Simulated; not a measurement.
# CH₅GeNSe: trial inputs and their diagnosis

3 inputs were typed for CH₅GeNSe. Each is run as it stands; the log then has to tell whether the result can be used.

The runs use an electronic-structure code, Gaussian basis; the settings change from run to run.

## Step 1: The geometry

The structure was relaxed beforehand with PBE0-D4 in a triple-zeta def2 set.

SMILES `[NH2][GeH2][CH]=[Se]`, 9 atoms, charge 0, spin multiplicity 1.

Atoms are counted from 1 here; the program's logs count them from 0.

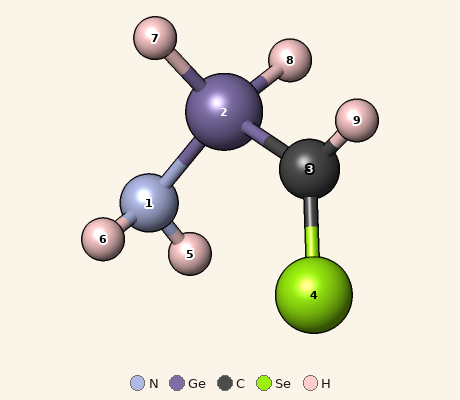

The structure; nitrogen light blue, germanium purple, carbon dark grey, selenium green, hydrogen pink; atoms are numbered from 1 in the order of the file.

Coordinates:

```mol
CH5GeNSe
  3D, bonds by distance, orders not assigned

  9  8  0  0  0  0  0  0  0  0999 V2000
   -0.3028    0.9128   -1.3674 N   0  0
    0.7681   -0.0005   -0.1987 Ge  0  0
   -0.2229   -0.7978    1.3022 C   0  0
   -1.9570   -0.6545    1.5045 Se  0  0
   -1.0064    0.3247   -1.7958 H   0  0
   -0.7848    1.6892   -0.9327 H   0  0
    1.7991    0.9816    0.3831 H   0  0
    1.4618   -1.1398   -0.9649 H   0  0
    0.3336   -1.3621    2.0528 H   0  0
  1  2  8  0
  2  3  8  0
  3  4  8  0
  1  5  8  0
  1  6  8  0
  2  7  8  0
  2  8  8  0
  3  9  8  0
M  END
```

## Step 2: Input 1

in.yaml reads:

```yaml
crystal:
  periodic: [false, false, false]
  atoms:
    - {symbol: N, position_ang: [-0.254982, 0.891241, -1.371971]}
    - {symbol: Ge, position_ang: [0.742700, 0.102539, -0.146840]}
    - {symbol: C, position_ang: [-0.109284, -0.719934, 1.205351]}
    - {symbol: Se, position_ang: [-1.914663, -0.680732, 1.599703]}
    - {symbol: H, position_ang: [-0.960338, 0.362940, -1.887793]}
    - {symbol: H, position_ang: [-0.651395, 1.684398, -0.836955]}
    - {symbol: H, position_ang: [1.694013, 0.940616, 0.330494]}
    - {symbol: H, position_ang: [1.440000, -1.143847, -0.913135]}
    - {symbol: H, position_ang: [0.358985, -1.413172, 2.001016]}
basis:
  gaussian: {orbitals: aug-pcseg-2, fitting: {mean_field: def2-universal-jkfit}}
total_charge: -1
magnetization: {spin_polarized: true, initial_magnetization: 1}
hamiltonian: {xc: {name: HF}}
correlation: {method: mp2, frozen_orbitals: {N: 0}}
scf: {lower_state_search: light}
```

Command:

```
dft run in.yaml --threads 4 --pin off --events-out ev --progress --plain --max-ram 10444MiB
```

Log:

```text
Functional definition: HF
  name "HF"
  cite "Fock, Z. Phys. 61, 126 (1930) doi:10.1007/BF01340294"
  parent pbe
  exchange = exact_x
  correlation = 0
Error: "frozen_orbitals" has no count for Ge
```

Wall time 0.05 s (4 threads of AMD EPYC 9R45, shared host).

What is wrong: The program refused the input. Frozen orbitals are typed for one element alone, and the program wants a count for each. It also asks for charge -1 and multiplicity 2, another species or state than the molecule above. Its coordinates are also moved off the relaxed structure (shortest distance 1.02 Å, against 1.01 Å), and have to be restored too. Fix: leave frozen_orbitals out, or give every element a count that its core really has, and set charge and spin to those of the species named.

## Step 3: Input 2

in.yaml reads:

```yaml
crystal:
  periodic: [false, false, false]
  atoms:
    - {symbol: N, position_ang: [-0.302819, 0.912762, -1.367414]}
    - {symbol: Ge, position_ang: [0.768050, -0.000501, -0.198729]}
    - {symbol: C, position_ang: [-0.222873, -0.797814, 1.302187]}
    - {symbol: Se, position_ang: [-1.957033, -0.654505, 1.504507]}
    - {symbol: H, position_ang: [-1.006380, 0.324747, -1.795815]}
    - {symbol: H, position_ang: [-0.784787, 1.689154, -0.932721]}
    - {symbol: H, position_ang: [1.799092, 0.981590, 0.383115]}
    - {symbol: H, position_ang: [1.461755, -1.139763, -0.964919]}
    - {symbol: H, position_ang: [0.333592, -1.362068, 2.052790]}
basis:
  gaussian: {orbitals: def2-mTZVP, fitting: {mean_field: def2-universal-jkfit}}
hamiltonian: {xc: {name: CAM-B3LYP}}
smearing: {width: 0.1}
```

The command is unchanged.

Log:

```text
Error: YAML parse error: error: line 16 column 1: unknown field `smearing`, expected one of crystal, accuracy, basis, kpoints, hamiltonian, magnetization, projection, total_charge, correlation, batch, efield, external_charges, scf, relax, neb, saddle, md, ramp, phonons, dielectric, real_time, elastic, magnetic_configurations, gw, evaluate, workflow, output, checkpoint, execution
  --> <input>:16:1
   |
14 |   gaussian: {orbitals: def2-mTZVP, fitting: {mean_field: def2-uni…
15 | hamiltonian: {xc: {name: CAM-B3LYP}}
16 | smearing: {width: 0.1}
   | ^ unknown field `smearing`, expected one of crystal, accuracy, basis, kpoints, hamiltonian, magnetization, projection, total_charge, correlation, batch, efield, external_charges, scf, relax, neb, saddle, md, ramp, phonons, dielectric, real_time, elastic, magnetic_configurations, gw, evaluate, workflow, output, checkpoint, execution
```

Wall time 0.05 s (4 threads of AMD EPYC 9R45, shared host).

Diagnosis: Refused before any calculation. The input holds a key that doesn't belong there. Cure: remove the key, or spell it as the input reference has it.

## Step 4: Input 3

in.yaml reads:

```yaml
crystal:
  periodic: [false, false, false]
  atoms:
    - {symbol: N, position_ang: [-0.302819, 0.912762, -1.367414]}
    - {symbol: Ge, position_ang: [0.768050, -0.000501, -0.198729]}
    - {symbol: C, position_ang: [-0.222873, -0.797814, 1.302187]}
    - {symbol: Se, position_ang: [-1.957033, -0.654505, 1.504507]}
    - {symbol: H, position_ang: [-1.006380, 0.324747, -1.795815]}
    - {symbol: H, position_ang: [-0.784787, 1.689154, -0.932721]}
    - {symbol: H, position_ang: [1.799092, 0.981590, 0.383115]}
    - {symbol: H, position_ang: [1.461755, -1.139763, -0.964919]}
    - {symbol: H, position_ang: [0.333592, -1.362068, 2.052790]}
basis:
  gaussian: {orbitals: def2-TZVPD}
magnetization: {spin_polarized: true, initial_magnetization: 2}
hamiltonian: {xc: {name: B2PLYP}, dispersion: d2}
output: {forces: true}
```

Same command.

Log:

```text
Error: YAML parse error: error: line 16 column 47: hamiltonian.dispersion: `d2` is not `none`, `rvv10`, `d3bj`, `d3bjatm`, `d4` or a map `{method: …, s8: …, a1: …, a2_bohr: …}` (numbers without units, a2 in bohr) or `{method: …, functional: …}`
  --> <input>:16:47
   |
14 |   gaussian: {orbitals: def2-TZVPD}
15 | magnetization: {spin_polarized: true, initial_magnetization: 2}
16 | hamiltonian: {xc: {name: B2PLYP}, dispersion: d2}
   |                                               ^ hamiltonian.dispersion: `d2` is not `none`, `rvv10`, `d3bj`, `d3bjatm`, `d4` or a map `{method: …, s8: …, a1: …, a2_bohr: …}` (numbers without units, a2 in bohr) or `{method: …, functional: …}`
17 | output: {forces: true}
   |
```

Wall time 0.05 s (4 threads of AMD EPYC 9R45, shared host).

**Diagnosis.** Refused before any calculation. d2 isn't among the dispersion terms that the program offers. It also asks for charge 0 and multiplicity 3, another species or state than the molecule above. To mend it, name d3bj, d3bjatm, d4 or rvv10, or leave the key out, and set charge and spin to those of the species named.

## Step 5: How the tries ended

```csv
input,level,ended,cause,time
1,MP2/aug-pcseg-2,refused,"frozen orbitals are typed for one element alone, and the program wants a count for each",0.05 s
2,CAM-B3LYP/def2-mTZVP,refused,the input holds a key that doesn't belong there,0.05 s
3,B2PLYP/def2-TZVPD,refused,d2 isn't among the dispersion terms that the program offers,0.05 s
```

3 refused. A refusal costs next to no computing time.
